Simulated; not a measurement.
# MoS2: two normal modes frozen in

Aim: map the energy of MoS2 (R-3m, No. 166; 3 atoms in the cell) over two coordinates, and find its wells, ridges and stiffness.

The COD entry's cell or inner coordinates are ideal or old and differ from later refinements, so a difference from it is no clean test against experiment.

Computed with an electronic-structure code (DFT PBE+D3(BJ), scalar-relativistic, plane waves, PAW, unless a step's input says otherwise).

9 further runs of the same task are left out: 9 set aside as unsound or not needed. Runs told in other sessions of the task aren't counted.

## (1) Starting point

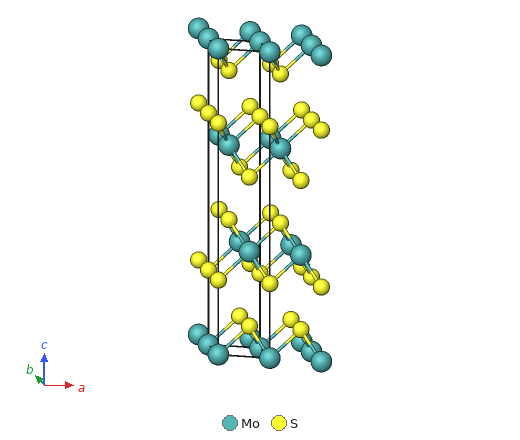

The starting structure, seen slightly off an axis (molybdenum teal, sulfur yellow). 2×2×1 cells are drawn. Atoms on the faces are drawn again on the opposite ones. The cell drawn here is the conventional one.

Structure file:

```cif
data_structure
_symmetry_space_group_name_H-M 'R-3m:H'
_symmetry_Int_Tables_number 166
_cell_length_a 3.1342
_cell_length_b 3.1342
_cell_length_c 17.8650
_cell_angle_alpha 90.000
_cell_angle_beta 90.000
_cell_angle_gamma 120.000
_cell_volume 151.98
loop_
_atom_site_label
_atom_site_type_symbol
_atom_site_symmetry_multiplicity
_atom_site_Wyckoff_symbol
_atom_site_fract_x
_atom_site_fract_y
_atom_site_fract_z
_atom_site_occupancy
Mo1 Mo 3 a 0.00000 0.00000 0.00000 1
S1 S 6 c 0.00000 0.00000 0.75637 1
```

This cell was relaxed beforehand with the same method: volume 16.89 Å³/atom, gap on the mesh none (metal).

## (2) Reference cell

input.yaml reads:

```yaml
crystal:
  lattice:
    - [1.5671157387, 0.9047746936, 5.9549887142]
    - [-1.5671157387, 0.9047746936, 5.9549887142]
    - [0.0, -1.8095493872, 5.9549887142]
  atoms:
    - { symbol: Mo, position: [0.0, 0.0, 0.0] }
    - { symbol: S, position: [0.7563704478, 0.7563704478, 0.7563704478] }
    - { symbol: S, position: [0.2436295522, 0.2436295522, 0.2436295522] }
basis:
  ecutwfc: 420
kpoints:
  mp_grid: { grid: [15, 15, 15] }
hamiltonian:
  xc: pbe
  pseudopotentials: { kind: paw, paw: { folder: soft_1 } }
  dispersion: d3bj
scf:
  occupations: { method: gaussian, width: 0.15 }
output:
  forces: true
  stress: true
  eigenvalues: true
```

The run is started by

```bash
$ dft run input.yaml --threads 2 --pin off --max-ram 4096MiB --backend cpu --events-out ev --progress --plain --runs-dir out
```

What it wrote, shortened:

```text
Warning: RAYON_NUM_THREADS=2 ignored (pool sized by the plan → 2); use --threads N
[...]
Pseudopotentials: kind: paw
Pseudopotential: Mo, paw, valence charge 14, recommended cutoff 420 eV (normal), <dir>
Pseudopotential: S, paw, valence charge 6, recommended cutoff 420 eV (normal), <dir>
Functional definition: PBE
[...]
Crystal: 3 atoms, lattice volume = 50.661 Å³
Basis set: ecut = 420 eV, 997 PW (Γ), FFT grids on a1−a3, a2−a3, a3, exchange–correlation on 48×48×90 points (8 copies of the dense FFT grid, shifted against one another)
Bands: 17, of which v1, the nominal top of the filled ones, is band 13 counted from 1 (12 counted from 0)
Symmetry: 12 space group operations
Space group: R-3m (ITA 166), of the structure as read, at distance tolerance 3.7e-5 Å
k-points: 344 of 3375
[...]
SCF iter   1: F=—  HF=-6764.023639 eV  |F-HF|=—  |Δ(HF+E_count)|=         —  Δρ=6.02e-2  dr2=2.33e0  ethr=3.10e-3  ⟨swp⟩=6.0  Hψ=34308  notcnv=0
[...]
SCF iter   8: F=-6763.302438 eV  HF=-6763.302438 eV  |F-HF|=1.94e-8  |Δ(HF+E_count)|=   2.42e-6  Δρ=8.83e-6  dr2=3.41e-8  ethr=3.85e-10  ⟨swp⟩=8.7  Hψ=34515  notcnv=0
[...]
SCF converged after 8 iterations
Free energy (F): -6763.302438 eV
[...]
E sigma→0 (E₀):  -6763.297181 eV
Entropy (-TS):   -0.010514 eV (-3.505 meV/atom)
Fermi energy:    11.993297 eV
[...]
--- Forces (eV/Å), atoms counted from 1 ---
  atom   1  Mo     0.00000000     0.00000000     0.00000000
  atom   2  S      0.00000000     0.00000000    -0.00219690
  atom   3  S      0.00000000    -0.00000000     0.00219690
[...]
--- Stress (GPa, compression-positive) ---
        0.030558       0.000000       0.000000
        0.000000       0.030558       0.000000
        0.000000       0.000000       0.001646
  P = ⅓ Tr σ = 0.0209 GPa (0.209 kbar)
--- Band table (eV; the first three rows and the last of 344) ---
  k-point 0: bands = ["-49.7056", "-23.7983", "-23.6359", "-23.6359", "-3.2522", "-1.5187", "4.7674", "8.2814", "8.2814", "10.4217", "10.5819", "11.1780", "11.1780", "12.0482", "12.0482", "15.1541", "15.1541"]
[...]
```

It took 14 s on 2 threads of Arm Neoverse N1, shared host; peak memory 0.49 GiB.

## (3) Harmonic modes of this cell

Edit input.yaml of step 2 so:

```diff
@@ -20,4 +20,8 @@
 output:
-  forces: true
-  stress: true
   eigenvalues: true
+phonons:
+  method: fd
+  supercell: [1, 1, 1]
+  amplitude: 0.02
+  eigenvectors: true
+  dielectric: false
```

The run is started by

```bash
$ dft run input.yaml --threads 2 --pin off --max-ram 4096MiB --backend cpu --events-out ev --progress --plain --runs-dir out
```

What it wrote, shortened:

```text
Warning: RAYON_NUM_THREADS=2 ignored (pool sized by the plan → 2); use --threads N
[...]
[... 4 set-up lines as earlier in the session ...]
[...]
Crystal: 3 atoms, lattice volume = 50.661 Å³
Basis set: ecut = 420 eV, 997 PW (Γ), exchange–correlation on 90×90×90 points (8 copies of the dense FFT grid, shifted against one another)
Bands: 17, of which v1, the nominal top of the filled ones, is band 13 counted from 1 (12 counted from 0)
[... 1 set-up line as earlier in the session ...]
k-points: 344 of 3375
[...]
SCF iter   1: F=—  HF=-6764.023518 eV  |F-HF|=—  |Δ(HF+E_count)|=         —  Δρ=6.02e-2  dr2=2.33e0  ethr=3.10e-3  ⟨swp⟩=5.9  Hψ=33960  notcnv=0
[...]
Symmetry: 2 space group operations
[...]
--- Phonons: 3 displaced members + reference (amplitude 0.02 Å, Σ member SCF iterations 22) ---
  symmetry images taken by strict's conditions (phonons.symmetry_images: auto; settled by no image being taken that strict refuses)
  ASR residual: 6.792e-3 → 0.000e0 eV/Å²; symmetrization residual: 3.398e-3 eV/Å²
  pairwise dispersion correction: d3bj (s6 = 1.0, s8 = 0.7875, a1 = 0.4289, a2_bohr = 4.4407), with the weights of each atom's references fixed at the reference crystal's, and the forces and stress that the weights' published response gives there kept as a pressure on the atom's counted [...]
  largest component of a force at the reference: 2.2e-3 eV/Å
  ASR residual per site (eV/Å²): 6.79e-3 3.37e-3 3.37e-3
  Γ frequencies (cm⁻¹): 0.00 0.00 0.00 228.09 228.09 264.65 264.65 378.43 399.67
  density of states and harmonic sums: on the 23×23×23 q-mesh, interpolated from the force constants of a 1×1×1 supercell (no non-analytic term)
  largest difference from the sums on the solved wave vectors: F 4.58e-1 eV, S 7.16e-4 and C_V 2.58e-4 eV/K
[...]
```

Wall time 2.9 min (2 threads of Arm Neoverse N1, shared host); peak memory 1.2 GiB.

The modes, lowest first (cm⁻¹, without the LO–TO term): 1: 0, 2: 0, 3: 0, 4: 228, 5: 228, 6: 265, 7: 265, 8: 378, 9: 400. Three modes near zero are the rigid translations.

## (4) The grid

The energy is mapped over two normal modes frozen in (zone-centre modes of the cell shown).

First coordinate, amplitude of mode 4 (228 cm⁻¹), largest displacement: 7 values from −0.171 Å. Second coordinate, amplitude of mode 5 (228 cm⁻¹), largest displacement: 7 values from −0.171 Å.

Nothing else is relaxed (the cell and all other modes fixed). Energies count from the relaxed high-symmetry cell. Points are written as (first, second).

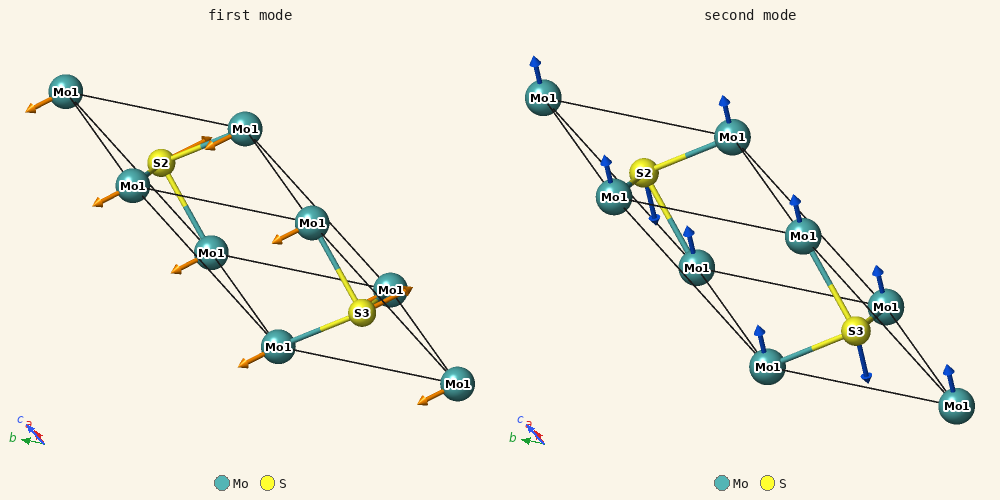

The reference structure; its two panels give the patterns of the first and the second mode as arrows.

The patterns, per unit of each coordinate (Å):

```csv
atom,x1,y1,z1,x2,y2,z2
Mo1,-0.668,0.000,0.000,0.000,-0.668,0.000
S2,1.000,0.000,0.000,0.000,1.000,0.000
S3,1.000,0.000,0.000,0.000,1.000,0.000
```

Of the runs on the grid, 8 are shown in the steps below; the others differ only in the two coordinates.

## (5) Point (−0.057 Å, −0.057 Å)

input.yaml reads:

```yaml
crystal:
  lattice:
    - [1.5671157387, 0.9047746936, 5.9549887142]
    - [-1.5671157387, 0.9047746936, 5.9549887142]
    - [0.0, -1.8095493872, 5.9549887142]
  atoms:
    - { symbol: Mo, position: [0.0191699273, -0.0051365665, -0.0140333608] }
    - { symbol: S, position: [0.7276843198, 0.7640568726, 0.777370151] }
    - { symbol: S, position: [0.2149434242, 0.251315977, 0.2646292554] }
basis:
  ecutwfc: 420
kpoints:
  mp_grid: { grid: [15, 15, 15] }
hamiltonian:
  xc: pbe
  pseudopotentials: { kind: paw, paw: { folder: soft_1 } }
  dispersion: d3bj
scf:
  occupations: { method: gaussian, width: 0.15 }
output:
  forces: true
  stress: true
  eigenvalues: true
```

The run is started by

```bash
$ dft run input.yaml --threads 2 --pin off --max-ram 4096MiB --backend cpu --events-out ev --progress --plain --runs-dir out
```

What it wrote, shortened:

```text
Warning: RAYON_NUM_THREADS=2 ignored (pool sized by the plan → 2); use --threads N
[...]
[... 4 set-up lines as earlier in the session ...]
[...]
Crystal: 3 atoms, lattice volume = 50.661 Å³
Basis set: ecut = 420 eV, 997 PW (Γ), FFT grids on a1−a3, a2−a3, a3, exchange–correlation on 48×48×90 points (8 copies of the dense FFT grid, shifted against one another)
Bands: 17, of which v1, the nominal top of the filled ones, is band 13 counted from 1 (12 counted from 0)
Symmetry: 1 space group operations
Space group: P1 (ITA 1), of the structure as read, at distance tolerance 3.7e-5 Å
k-points: 1688 of 3375 (time reversal used)
[...]
SCF iter   1: F=—  HF=-6763.951475 eV  |F-HF|=—  |Δ(HF+E_count)|=         —  Δρ=5.99e-2  dr2=2.29e0  ethr=3.10e-3  ⟨swp⟩=6.0  Hψ=167453  notcnv=0
[...]
SCF iter   8: F=-6763.229515 eV  HF=-6763.229515 eV  |F-HF|=2.55e-8  |Δ(HF+E_count)|=   2.25e-6  Δρ=7.88e-6  dr2=2.93e-8  ethr=3.85e-10  ⟨swp⟩=8.6  Hψ=170432  notcnv=0
[...]
SCF converged after 8 iterations
Free energy (F): -6763.229515 eV
[...]
E sigma→0 (E₀):  -6763.224389 eV
Entropy (-TS):   -0.010251 eV (-3.417 meV/atom)
Fermi energy:    12.021766 eV
[...]
--- Forces (eV/Å), atoms counted from 1 ---
  atom   1  Mo    -0.83573316    -0.83278946    -0.02128635
  atom   2  S      0.50022731     0.41385338     0.10017653
  atom   3  S      0.33550385     0.41893419    -0.07888729
[...]
--- Stress (GPa, compression-positive) ---
        0.982152       0.879831       0.812242
        0.879831       0.936712      -0.023523
        0.812242      -0.023524       0.942079
  P = ⅓ Tr σ = 0.9536 GPa (9.536 kbar)
--- Band table (eV; the first three rows and the last of 1688) ---
  k-point 0: bands = ["-49.6792", "-23.7941", "-23.6181", "-23.5977", "-3.2509", "-1.5218", "4.7785", "8.2932", "8.3214", "10.3006", "10.6000", "10.9077", "10.9745", "12.3455", "12.4005", "15.0369", "15.1320"]
[...]
```

Run time: 2 min. Hardware: 2 threads of Arm Neoverse N1, shared host; peak memory 1.6 GiB.

That is 0.07 eV from the zero.

## (6) Grid point (−0.171 Å, −0.171 Å)

Edit input.yaml of step 5 so:

```diff
@@ -6,5 +6,5 @@
   atoms:
-    - { symbol: Mo, position: [0.0191699273, -0.0051365665, -0.0140333608] }
-    - { symbol: S, position: [0.7276843198, 0.7640568726, 0.777370151] }
-    - { symbol: S, position: [0.2149434242, 0.251315977, 0.2646292554] }
+    - { symbol: Mo, position: [0.057509782, -0.0154096996, -0.0421000824] }
+    - { symbol: S, position: [0.6703120638, 0.7794297223, 0.8193695573] }
+    - { symbol: S, position: [0.1575711682, 0.2666888267, 0.3066286617] }
 basis:
```

The run is started by

```bash
$ dft run input.yaml --threads 2 --pin off --max-ram 4096MiB --backend cpu --events-out ev --progress --plain --runs-dir out
```

What it wrote, shortened:

```text
Warning: RAYON_NUM_THREADS=2 ignored (pool sized by the plan → 2); use --threads N
[...]
[... 4 set-up lines as earlier in the session ...]
[...]
Crystal: 3 atoms, lattice volume = 50.661 Å³
Basis set: ecut = 420 eV, 997 PW (Γ), FFT grids on a1−a3, a2−a3, a3, exchange–correlation on 48×48×90 points (8 copies of the dense FFT grid, shifted against one another)
Bands: 17, of which v1, the nominal top of the filled ones, is band 13 counted from 1 (12 counted from 0)
[... 2 set-up lines as earlier in the session ...]
k-points: 1688 of 3375 (time reversal used)
[...]
SCF iter   1: F=—  HF=-6763.151109 eV  |F-HF|=—  |Δ(HF+E_count)|=         —  Δρ=5.85e-2  dr2=2.14e0  ethr=3.10e-3  ⟨swp⟩=6.1  Hψ=166276  notcnv=0
[...]
SCF iter   8: F=-6762.435270 eV  HF=-6762.435270 eV  |F-HF|=7.70e-9  |Δ(HF+E_count)|=   1.77e-6  Δρ=1.27e-5  dr2=9.34e-8  ethr=3.85e-10  ⟨swp⟩=8.1  Hψ=166896  notcnv=0
[...]
SCF converged after 8 iterations
Free energy (F): -6762.435270 eV
[...]
E sigma→0 (E₀):  -6762.429339 eV
Entropy (-TS):   -0.011863 eV (-3.954 meV/atom)
Fermi energy:    12.139883 eV
[...]
--- Forces (eV/Å), atoms counted from 1 ---
  atom   1  Mo    -3.46599651    -3.32503659    -0.56279944
  atom   2  S      2.47928185     1.65066153     1.49731131
  atom   3  S      0.98668296     1.67434438    -0.93447414
[...]
--- Stress (GPa, compression-positive) ---
        7.270214       3.992639       7.559818
        3.992639       6.289230      -0.021062
        7.559818      -0.021062      11.877908
  P = ⅓ Tr σ = 8.4791 GPa (84.791 kbar)
--- Band table (eV; the first three rows and the last of 1688) ---
  k-point 0: bands = ["-49.4969", "-23.7763", "-23.4742", "-23.3665", "-3.2609", "-1.5384", "4.8505", "8.3056", "8.5583", "9.3752", "10.0007", "10.8420", "10.9046", "13.2445", "13.3608", "14.5890", "15.0696"]
[...]
```

It took 2 min on 2 threads of Arm Neoverse N1, shared host; peak memory 1.6 GiB.

On the map this point reads 0.87 eV.

## (7) Grid point (−0.171 Å, −0.114 Å)

Edit input.yaml of step 6 so:

```diff
@@ -6,5 +6,5 @@
   atoms:
-    - { symbol: Mo, position: [0.057509782, -0.0154096996, -0.0421000824] }
-    - { symbol: S, position: [0.6703120638, 0.7794297223, 0.8193695573] }
-    - { symbol: S, position: [0.1575711682, 0.2666888267, 0.3066286617] }
+    - { symbol: Mo, position: [0.0504931016, -0.02242638, -0.0280667216] }
+    - { symbol: S, position: [0.6808119154, 0.7899295739, 0.7983698541] }
+    - { symbol: S, position: [0.1680710198, 0.2771886783, 0.2856289585] }
 basis:
```

The run is started by

```bash
$ dft run input.yaml --threads 2 --pin off --max-ram 4096MiB --backend cpu --events-out ev --progress --plain --runs-dir out
```

What it wrote, shortened:

```text
[...]
SCF converged after 8 iterations
Free energy (F): -6762.699408 eV
[...]
E sigma→0 (E₀):  -6762.694547 eV
Entropy (-TS):   -0.009723 eV (-3.241 meV/atom)
Fermi energy:    12.081552 eV
[...]
--- Forces (eV/Å), atoms counted from 1 ---
  atom   1  Mo    -3.36564620    -2.22298387    -0.47327110
  atom   2  S      2.16992108     1.30847053     1.06004474
  atom   3  S      1.19570060     0.91449723    -0.58673806
[...]
--- Stress (GPa, compression-positive) ---
        6.654720       3.422184       4.954286
        3.422184       3.595861       2.025067
        4.954286       2.025068       8.300970
  P = ⅓ Tr σ = 6.1839 GPa (61.839 kbar)
--- Band table (eV; the first three rows and the last of 1688) ---
  k-point 0: bands = ["-49.5533", "-23.7829", "-23.5111", "-23.4435", "-3.2547", "-1.5346", "4.8301", "8.2993", "8.5175", "9.6142", "10.1230", "10.7715", "10.9218", "13.1045", "13.1946", "14.6742", "15.0372"]
[...]
```

It took 2 min on 2 threads of Arm Neoverse N1, shared host; peak memory 1.6 GiB.

That is 0.60 eV from the zero.

## (8) The run at (−0.171 Å, 0.000 Å)

Edit input.yaml of step 7 so:

```diff
@@ -6,5 +6,5 @@
   atoms:
-    - { symbol: Mo, position: [0.0504931016, -0.02242638, -0.0280667216] }
-    - { symbol: S, position: [0.6808119154, 0.7899295739, 0.7983698541] }
-    - { symbol: S, position: [0.1680710198, 0.2771886783, 0.2856289585] }
+    - { symbol: Mo, position: [0.0364597408, -0.0364597408, 0.0] }
+    - { symbol: S, position: [0.7018116186, 0.810929277, 0.7563704478] }
+    - { symbol: S, position: [0.189070723, 0.2981883814, 0.2436295522] }
 basis:
```

The run is started by

```bash
$ dft run input.yaml --threads 2 --pin off --max-ram 4096MiB --backend cpu --events-out ev --progress --plain --runs-dir out
```

What it wrote, shortened:

```text
Warning: RAYON_NUM_THREADS=2 ignored (pool sized by the plan → 2); use --threads N
[...]
[... 4 set-up lines as earlier in the session ...]
[...]
Crystal: 3 atoms, lattice volume = 50.661 Å³
Basis set: ecut = 420 eV, 997 PW (Γ), FFT grids on a1−a3, a2−a3, a3, exchange–correlation on 48×48×90 points (8 copies of the dense FFT grid, shifted against one another)
Bands: 17, of which v1, the nominal top of the filled ones, is band 13 counted from 1 (12 counted from 0)
[... 1 set-up line as earlier in the session ...]
Space group: C2 (ITA 5), of the structure as read, at distance tolerance 3.7e-5 Å
k-points: 904 of 3375 (time reversal used)
[...]
SCF iter   1: F=—  HF=-6763.627775 eV  |F-HF|=—  |Δ(HF+E_count)|=         —  Δρ=5.91e-2  dr2=2.20e0  ethr=3.10e-3  ⟨swp⟩=6.0  Hψ=88902  notcnv=0
[...]
SCF iter   8: F=-6762.909040 eV  HF=-6762.909040 eV  |F-HF|=1.87e-8  |Δ(HF+E_count)|=   1.95e-6  Δρ=8.23e-6  dr2=4.38e-8  ethr=3.85e-10  ⟨swp⟩=8.4  Hψ=90343  notcnv=0
[...]
SCF converged after 8 iterations
Free energy (F): -6762.909040 eV
[...]
E sigma→0 (E₀):  -6762.904136 eV
Entropy (-TS):   -0.009809 eV (-3.270 meV/atom)
Fermi energy:    12.065333 eV
[...]
--- Forces (eV/Å), atoms counted from 1 ---
  atom   1  Mo    -3.14789614     0.00000000     0.00000000
  atom   2  S      1.57394162     0.38275209     0.52775481
  atom   3  S      1.57394162    -0.38275209    -0.52775481
[...]
--- Stress (GPa, compression-positive) ---
        6.335741      -0.000000      -0.000000
       -0.000000       1.105371       3.825457
       -0.000000       3.825456       5.415608
  P = ⅓ Tr σ = 4.2856 GPa (42.856 kbar)
--- Band table (eV; the first three rows and the last of 904) ---
  k-point 0: bands = ["-49.5970", "-23.7797", "-23.5635", "-23.4871", "-3.2516", "-1.5307", "4.8127", "8.3217", "8.4292", "9.8090", "10.4129", "10.7658", "10.7874", "12.9082", "13.0200", "14.7330", "15.0919"]
[...]
```

It took 65 s on 2 threads of Arm Neoverse N1, shared host; peak memory 0.98 GiB.

That is 0.39 eV from the zero.

## (9) Grid point (−0.057 Å, 0.000 Å)

Edit input.yaml of step 8 so:

```diff
@@ -6,5 +6,5 @@
   atoms:
-    - { symbol: Mo, position: [0.0364597408, -0.0364597408, 0.0] }
-    - { symbol: S, position: [0.7018116186, 0.810929277, 0.7563704478] }
-    - { symbol: S, position: [0.189070723, 0.2981883814, 0.2436295522] }
+    - { symbol: Mo, position: [0.0121532469, -0.0121532469, 0.0] }
+    - { symbol: S, position: [0.7381841714, 0.7745567242, 0.7563704478] }
+    - { symbol: S, position: [0.2254432758, 0.2618158286, 0.2436295522] }
 basis:
```

The run is started by

```bash
$ dft run input.yaml --threads 2 --pin off --max-ram 4096MiB --backend cpu --events-out ev --progress --plain --runs-dir out
```

What it wrote, shortened:

```text
[...]
SCF converged after 8 iterations
Free energy (F): -6763.267670 eV
[...]
E sigma→0 (E₀):  -6763.262424 eV
Entropy (-TS):   -0.010491 eV (-3.497 meV/atom)
Fermi energy:    12.012439 eV
[...]
--- Forces (eV/Å), atoms counted from 1 ---
  atom   1  Mo    -0.76719388     0.00000000     0.00000000
  atom   2  S      0.38359610     0.04234425     0.04169700
  atom   3  S      0.38359610    -0.04234425    -0.04169700
[...]
--- Stress (GPa, compression-positive) ---
        0.962466      -0.000000      -0.000000
       -0.000000       0.029378       0.413316
       -0.000000       0.413316       0.440090
  P = ⅓ Tr σ = 0.4773 GPa (4.773 kbar)
--- Band table (eV; the first three rows and the last of 904) ---
  k-point 0: bands = ["-49.6914", "-23.7958", "-23.6263", "-23.6147", "-3.2517", "-1.5206", "4.7731", "8.2881", "8.3022", "10.3660", "10.5909", "11.0358", "11.0376", "12.2159", "12.2475", "15.0929", "15.1431"]
[...]
```

Wall time 65 s (2 threads of Arm Neoverse N1, shared host); peak memory 0.98 GiB.

That is 0.035 eV from the zero.

## (10) The run at (−0.114 Å, −0.057 Å)

Edit input.yaml of step 9 so:

```diff
@@ -6,5 +6,5 @@
   atoms:
-    - { symbol: Mo, position: [0.0121532469, -0.0121532469, 0.0] }
-    - { symbol: S, position: [0.7381841714, 0.7745567242, 0.7563704478] }
-    - { symbol: S, position: [0.2254432758, 0.2618158286, 0.2436295522] }
+    - { symbol: Mo, position: [0.0313231743, -0.0172898135, -0.0140333608] }
+    - { symbol: S, position: [0.7094980434, 0.782243149, 0.777370151] }
+    - { symbol: S, position: [0.1967571478, 0.2695022534, 0.2646292554] }
 basis:
```

The run is started by

```bash
$ dft run input.yaml --threads 2 --pin off --max-ram 4096MiB --backend cpu --events-out ev --progress --plain --runs-dir out
```

What it wrote, shortened:

```text
[...]
SCF converged after 8 iterations
Free energy (F): -6763.100344 eV
[...]
E sigma→0 (E₀):  -6763.095446 eV
Entropy (-TS):   -0.009796 eV (-3.265 meV/atom)
Fermi energy:    12.042017 eV
[...]
--- Forces (eV/Å), atoms counted from 1 ---
  atom   1  Mo    -1.92443701    -0.96494993    -0.11330020
  atom   2  S      1.12007434     0.60394924     0.31975175
  atom   3  S      0.80435813     0.36099839    -0.20644031
[...]
--- Stress (GPa, compression-positive) ---
        3.326829       1.536947       1.582075
        1.536947       1.086927       1.213481
        1.582075       1.213481       2.743398
  P = ⅓ Tr σ = 2.3857 GPa (23.857 kbar)
--- Band table (eV; the first three rows and the last of 1688) ---
  k-point 0: bands = ["-49.6432", "-23.7887", "-23.5900", "-23.5515", "-3.2504", "-1.5258", "4.7938", "8.3021", "8.3776", "10.0879", "10.6084", "10.6452", "10.9132", "12.6321", "12.7313", "14.8962", "15.0988"]
[...]
```

Wall time 2.1 min (2 threads of Arm Neoverse N1, shared host); peak memory 1.6 GiB.

Energy on the map's scale: 0.20 eV.

(Part 1 of 2 ends here.)
